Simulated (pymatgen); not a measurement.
# Simulated neutron powder pattern of TbSi

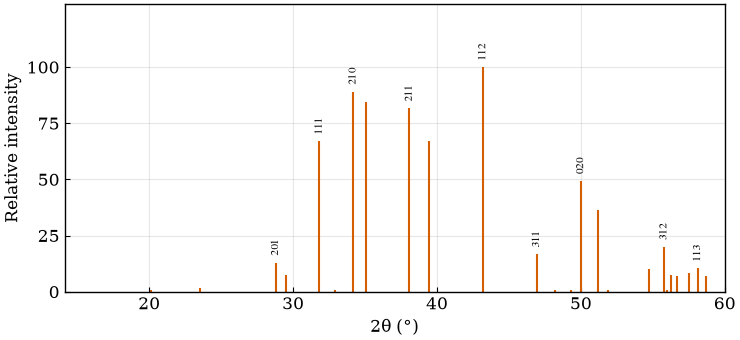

TbSi, orthorhombic, space group Pnma (No. 62); a = 7.947 Å, b = 3.839 Å and c = 5.722 Å (computed by DFT). What is shown is a simulation from the crystal structure: neutrons of 1.622 Å, from 0° to 60°, kinematic theory, B factors of 0.7 to 1.1 Å². Only the 25 strongest lines are included.

The strongest line is (112) at 2θ = 43.18°, which by Bragg's law belongs to a spacing of 2.204 Å. The next strongest, (210) at 34.16°, reaches 89 % of it. The first line, (101) at 20.12°, comes from the widest-spaced planes that reflect noticeably, 4.643 Å apart.

The nine strongest lines:

| 2θ (°) | d (Å) | hkl | planes | relative intensity |
| --- | --- | --- | --- | --- |
| 31.82 | 2.959 | 111 | 8 | 67 |
| 34.16 | 2.761 | 210 | 4 | 89 |
| 35.07 | 2.692 | 102 | 4 | 84 |
| 38.07 | 2.486 | 211 | 8 | 82 |
| 39.44 | 2.404 | 301 | 4 | 67 |
| 43.18 | 2.204 | 112 | 8 | 100 |
| 49.99 | 1.919 | 020 | 2 | 49 |
| 51.20 | 1.877 | 401 | 4 | 36 |
| 55.77 | 1.734 | 312 | 8 | 20 |

Cost of the run (pymatgen, neutron powder pattern, TbSi): 1.3 s of wall time on 1 thread of Arm Neoverse V2, shared host.
